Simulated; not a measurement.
# Si(GeH3)2H2 (SiGe₂H₈): a spread of methods and bases, part 2 of 2

Gaussian basis; the settings change from run to run.

## (11) wB97X/def2-mTZVP

in.yaml

```yaml
crystal:
  periodic: [false, false, false]
  atoms:
    - {symbol: Si, position_ang: [-0.806397, 0.001481, -0.571955]}
    - {symbol: Ge, position_ang: [-0.845904, -0.017339, 1.811528]}
    - {symbol: H, position_ang: [0.073613, -1.129416, 2.350968]}
    - {symbol: H, position_ang: [-2.271426, -0.263396, 2.341012]}
    - {symbol: H, position_ang: [-0.346473, 1.332783, 2.359568]}
    - {symbol: Ge, position_ang: [1.429133, 0.017718, -1.398185]}
    - {symbol: H, position_ang: [2.154218, -1.274713, -0.977892]}
    - {symbol: H, position_ang: [2.203804, 1.217851, -0.821591]}
    - {symbol: H, position_ang: [1.452246, 0.114082, -2.935464]}
    - {symbol: H, position_ang: [-1.531228, 1.213293, -1.067489]}
    - {symbol: H, position_ang: [-1.511606, -1.212325, -1.090491]}
basis:
  gaussian: {orbitals: def2-mTZVP}
hamiltonian: {xc: {name: wB97X}}
scf: {omitted_lower_state_checks: [starts]}
output: {forces: true}
```

Command:

```sh
> dft run in.yaml --threads 2 --pin off --events-out ev --progress --plain --max-ram 4352MiB
```

Output, shortened:

```text
Functional definition: wB97X
  name "wB97X"
  cite "Chai & Head-Gordon, J. Chem. Phys. 128, 084106 (2008) doi:10.1063/1.2834918"
  cite "Becke, J. Chem. Phys. 107, 8554 (1997) doi:10.1063/1.475007"
[...]
  # The coefficients of nought are those of the uniform gas.
[...]
      + exact_x_lr(omega)
[...]
      + integral(e_c_pw_opposite_spin*poly(b97_u_opposite, 1, cos1, cos2, cos3, cos4))
[...]
1153 factors; integrals over basis functions are off by at most 6.9e-4 eV
389 factors; integrals over basis functions are off by at most 4.7e-6 eV
[...]
mean field -121046.48417969 eV, -4448.3762453497 hartree, gradient 2.0e-5 eV, S^2 0.000000; 0 other end points of the search recorded, 0 dependent functions left out
[...]
reference -121046.48413784 eV, -4448.3762438118 hartree; 43, 43 occupied and 75, 75 virtual orbitals, 1153 factors
Total energy: -121046.48413784 eV, -4448.3762438118 hartree
[...]
Atom 2 at     0.073613    -1.129416     2.350968 Å, force    -0.043078     0.049250    -0.017969 eV/Å
Atom 3 at    -2.271426    -0.263396     2.341012 Å, force     0.072148     0.016716    -0.023070 eV/Å
Atom 4 at    -0.346473     1.332783     2.359568 Å, force    -0.016301    -0.066752    -0.018710 eV/Å
Atom 5 at     1.429133     0.017718    -1.398185 Å, force    -0.027828     0.001068     0.003879 eV/Å
Atom 6 at     2.154218    -1.274713    -0.977892 Å, force    -0.024518     0.062699    -0.018341 eV/Å
Atom 7 at     2.203804     1.217851    -0.821591 Å, force    -0.029125    -0.055242    -0.027319 eV/Å
Atom 8 at     1.452246     0.114082    -2.935464 Å, force     0.002749    -0.005397     0.077077 eV/Å
Atom 9 at    -1.531228     1.213293    -1.067489 Å, force     0.089395    -0.181928     0.061897 eV/Å
Atom 10 at    -1.511606    -1.212325    -1.090491 Å, force     0.089825     0.179348     0.065004 eV/Å
Dipole moment:    -0.031150     0.000231    -0.022249 e Å
Checks for a lower state left out: starts
```

Wall time 7.5 s (2 threads of Arm Neoverse V2, shared host).

Largest force 0.212 eV/Å, dipole 0.18 D.

## (12) B2GP-PLYP/def2-SVP

in.yaml, as its differences from that of step 11:

```diff
@@ -15,5 +15,4 @@
 basis:
-  gaussian: {orbitals: def2-mTZVP}
-hamiltonian: {xc: {name: wB97X}}
-scf: {omitted_lower_state_checks: [starts]}
+  gaussian: {orbitals: def2-SVP}
+hamiltonian: {xc: {name: B2GP-PLYP}}
 output: {forces: true}
```

Launched as before.

Output, shortened:

```text
Functional definition: B2GP-PLYP
  name "B2GP-PLYP"
  cite "Karton, Tarnopolsky, Lamère, Schatz & Martin, J. Phys. Chem. A 112, 12868 (2008) doi:10.1021/jp801805p"
  cite "Becke, Phys. Rev. A 38, 3098 (1988) doi:10.1103/PhysRevA.38.3098"
  cite "Lee, Yang & Parr, Phys. Rev. B 37, 785 (1988) doi:10.1103/PhysRevB.37.785"
[...]
1209 factors; integrals over basis functions are off by at most 1.4e-3 eV
[...]
mean field -120987.78841084 eV, -4446.2192156301 hartree, gradient 3.7e-6 eV, S^2 0.000000; 0 other end points of the search recorded, 0 dependent functions left out
23 core orbitals not correlated: weight in the atoms' cores, before any rotation towards them, 1.000 or more for the frozen orbitals, at most 0.000 for the correlated occupied ones
reference -120987.78856257 eV, -4446.2192212061 hartree; 20, 20 occupied and 79, 79 virtual orbitals, 1209 factors
[...]
Atom 1 at    -0.845904    -0.017339     1.811528 Å, force    -0.007118    -0.003325     0.185310 eV/Å
Atom 2 at     0.073613    -1.129416     2.350968 Å, force    -0.080535     0.091667    -0.034770 eV/Å
Atom 3 at    -2.271426    -0.263396     2.341012 Å, force     0.125481     0.026569    -0.039638 eV/Å
Atom 4 at    -0.346473     1.332783     2.359568 Å, force    -0.034650    -0.117239    -0.037620 eV/Å
Atom 5 at     1.429133     0.017718    -1.398185 Å, force     0.171312     0.003878    -0.068200 eV/Å
Atom 6 at     2.154218    -1.274713    -0.977892 Å, force    -0.050103     0.111631    -0.035469 eV/Å
Atom 7 at     2.203804     1.217851    -0.821591 Å, force    -0.056004    -0.100518    -0.051397 eV/Å
Atom 8 at     1.452246     0.114082    -2.935464 Å, force     0.004879    -0.009177     0.133673 eV/Å
Atom 9 at    -1.531228     1.213293    -1.067489 Å, force     0.078841    -0.149583     0.055218 eV/Å
Atom 10 at    -1.511606    -1.212325    -1.090491 Å, force     0.080484     0.146605     0.057480 eV/Å
Dipole moment:    -0.019536     0.000083    -0.013916 e Å
```

Wall time 8.5 s (2 threads of Arm Neoverse V2, shared host).

Largest force 0.285 eV/Å, dipole 0.12 D.

## (13) wPBEh/6-31G

Set apart from the defaults: unrestricted orbitals.

in.yaml, as its differences from that of step 12:

```diff
@@ -15,4 +15,6 @@
 basis:
-  gaussian: {orbitals: def2-SVP}
-hamiltonian: {xc: {name: B2GP-PLYP}}
+  gaussian: {orbitals: 6-31G}
+magnetization: {spin_polarized: true, initial_magnetization: 0}
+hamiltonian: {xc: {name: wPBEh}}
+scf: {omitted_lower_state_checks: [starts]}
 output: {forces: true}
```

Same command.

Output, shortened:

```text
Functional definition: wPBEh
  name "wPBEh"
  cite "Heyd, Scuseria & Ernzerhof, J. Chem. Phys. 118, 8207 (2003) doi:10.1063/1.1564060"
  cite "Krukau, Vydrov, Izmaylov & Scuseria, J. Chem. Phys. 125, 224106 (2006) doi:10.1063/1.2404663"
  cite "Heyd & Scuseria, J. Chem. Phys. 120, 7274 (2004) doi:10.1063/1.1668634"
  cite "Ernzerhof & Perdew, J. Chem. Phys. 109, 3313 (1998) doi:10.1063/1.476928"
  cite "Perdew, Burke & Ernzerhof, Phys. Rev. Lett. 77, 3865 (1996) doi:10.1103/PhysRevLett.77.3865"
  parent pbe
[...]
896 factors; integrals over basis functions are off by at most 4.5e-4 eV
134 factors; integrals over basis functions are off by at most 3.9e-7 eV
[...]
mean field -121006.06103899 eV, -4446.8907223286 hartree, gradient 2.6e-5 eV, S^2 0.000000; 0 other end points of the search recorded, 0 dependent functions left out
[...]
Atom 2 at     0.073613    -1.129416     2.350968 Å, force     0.002600    -0.002069     0.000770 eV/Å
Atom 3 at    -2.271426    -0.263396     2.341012 Å, force    -0.003013     0.003925     0.002289 eV/Å
Atom 4 at    -0.346473     1.332783     2.359568 Å, force     0.008673     0.000045     0.003323 eV/Å
Atom 5 at     1.429133     0.017718    -1.398185 Å, force     0.110418     0.002706    -0.076087 eV/Å
Atom 6 at     2.154218    -1.274713    -0.977892 Å, force     0.005471    -0.000057     0.005302 eV/Å
Atom 7 at     2.203804     1.217851    -0.821591 Å, force     0.003000     0.001417     0.004290 eV/Å
Atom 8 at     1.452246     0.114082    -2.935464 Å, force     0.001609     0.000245    -0.003002 eV/Å
Atom 9 at    -1.531228     1.213293    -1.067489 Å, force    -0.103465     0.121509    -0.070610 eV/Å
Atom 10 at    -1.511606    -1.212325    -1.090491 Å, force    -0.098556    -0.124425    -0.072953 eV/Å
Dipole moment:    -0.009035     0.000554    -0.006037 e Å
Checks for a lower state left out: starts
```

Wall time 4.6 s (2 threads of Arm Neoverse V2, shared host).

Largest force 0.175 eV/Å, dipole 0.05 D, ⟨S²⟩ 0.000.

## (14) The runs in one table

```csv
level,charge,multiplicity,geometry,functions,energy (eV),time
revPBE0/6-31G*,0,1,shaken,105,-121016.257,3.3 s
B2PLYP/def2-SVP,0,1,relaxed,122,-121003.069,3.5 s
revPBE0/aug-cc-pVDZ,0,1,relaxed,171,-121033.485,6 s
wB97X/def2-SVPD,0,1,"relaxed, point charge",164,-121030.196,12 s
wPBEh/6-31G,1,2,shaken,87,-120994.397,17 s
SPW92/def2-mTZVP,1,2,shaken,118,-120823.712,6.5 s
B2GP-PLYP/STO-3G,0,1,relaxed,53,-119621.536,0.75 s
B97/cc-pVDZ,-1,2,relaxed,112,-121034.329,22 s
CAM-B3LYP/aug-cc-pVDZ,0,1,shaken,171,-121046.141,4.1 s
wB97X/def2-mTZVP,0,1,relaxed,118,-121046.484,7.5 s
B2GP-PLYP/def2-SVP,0,1,relaxed,122,-120994.350,8.5 s
wPBEh/6-31G,0,1,relaxed,87,-121006.061,4.6 s
```

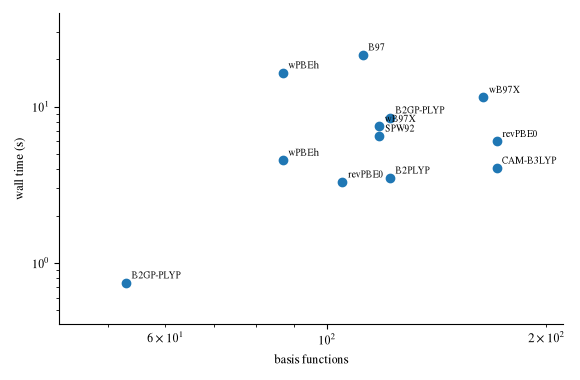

Wall time against the number of basis functions (shared host).

## (15) Summary of results

What follows sums up all 2 parts.

```
                                         quantity                     value
                                             runs                        12
                                         quickest  B2GP-PLYP/STO-3G, 0.75 s
                                          slowest         B97/cc-pVDZ, 22 s
spread of total energies, same state and geometry                 1424.9 eV
                  dipole, same state and geometry            0.05 to 0.18 D
```

What this shows: B97/cc-pVDZ took 29 times as long as B2GP-PLYP/STO-3G. The jobs differ in tasks and options as well as level. The totals spread over 1425 eV; they can't be compared across methods or bases. At the PBE0-D4/def2-SVP geometry and in the same state, runs without warnings or point charges leave forces up to 0.28 eV/Å (B2GP-PLYP/def2-SVP), against 9.8 eV/Å where the atoms were moved.
